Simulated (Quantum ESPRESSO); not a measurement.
# Al: electronic free energy of the static lattice less the lowest against volume, fitted and tested on a withheld row

System: Al, 1 Al in the cell, space group Fm-3m. From the study “Al (Fm-3m): a volume series of phonon spectra”.

Method: DFT PBE, scalar-relativistic, plane waves, GBRV ultrasoft pseudopotentials (Quantum ESPRESSO 7.5). Settings shared by all rows: cutoff 40 Ry, 16×16×16 k-mesh, Marzari-Vanderbilt occupations, smearing width 0.02 Ry, SCF threshold 1.00e-12 Ry. The q-mesh is coarse, and the expansion can converge slowly with it.

Each row is one run; the cell is scaled evenly and the fractional positions agree within 0.0002.

Computed values, one withheld (times on 4 MPI ranks of AMD EPYC 9R45, shared host):

```csv
volume (Å³/atom),electronic free energy of the static lattice less the lowest (meV/atom),time
15.997,3.806,1.8 s
16.245,?,1.9 s
16.492,0.000,1.8 s
16.739,0.872,1.8 s
16.987,3.394,1.8 s
17.317,9.091,1.9 s
```

**Question.** Fit the rows given and predict the electronic free energy of the static lattice less the lowest at volume = 16.245 Å³/atom.

**Law.** Energy against volume follows the Birch–Murnaghan form, which is a polynomial in the Eulerian strain: second order (which fixes B′ at 4), a parabola in t = (V/16.739)^(−2/3) − 1. In symbols, E = c0 + c1 t + c2 t², with electronic free energy of the static lattice less the lowest in meV/atom.

**Fit.** Least squares on 5 rows gives c0 = 0.86664, c1 = -172.403 and c2 = 8734.53.

```csv
volume (Å³/atom),t,computed,fit,computed − fit
15.997,0.030688,3.806,3.8018,0.0042
16.492,0.0099599,0.000,0.0160,-0.0160
16.739,0,0.872,0.8666,0.0054
16.987,-0.0097568,3.394,3.3802,0.0138
17.317,-0.022377,9.091,9.0984,-0.0074
```

The slope vanishes at t = 0.009869, so the minimum lies at V = 16.739 × (1 + t)^(−3/2) = 16.49 Å³/atom. There B = V d²E/dV² = (4/9)(1 + t)² (d²E/dt²) / V = 76.9 GPa.

**Prediction.** At volume = 16.245 Å³/atom, t = 0.020172, so the law predicts 0.9430 meV/atom. The computed value is 0.926 meV/atom, 0.0170 below the prediction. The row lies between fitted rows, so this is an interpolation. The miss is 1.6 times the rms residual of the fit, 0.0105.

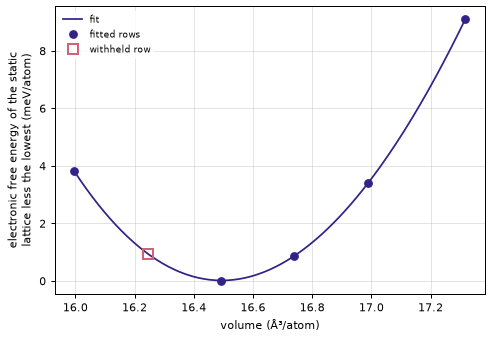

The rows, the fitted law and the withheld row.

[Logs are printed without paths, hosts, clocks, repeated set-up lines and the standing remarks that a program may print on its own settings, such as how far it seeks lower states.]

[Hosts, paths, dates, database ids (printed as entryN), source tags and the programs' standing remarks are cut or masked in the printed files.]

[A step with changed settings may run another functional than the one named; its input shows which.]
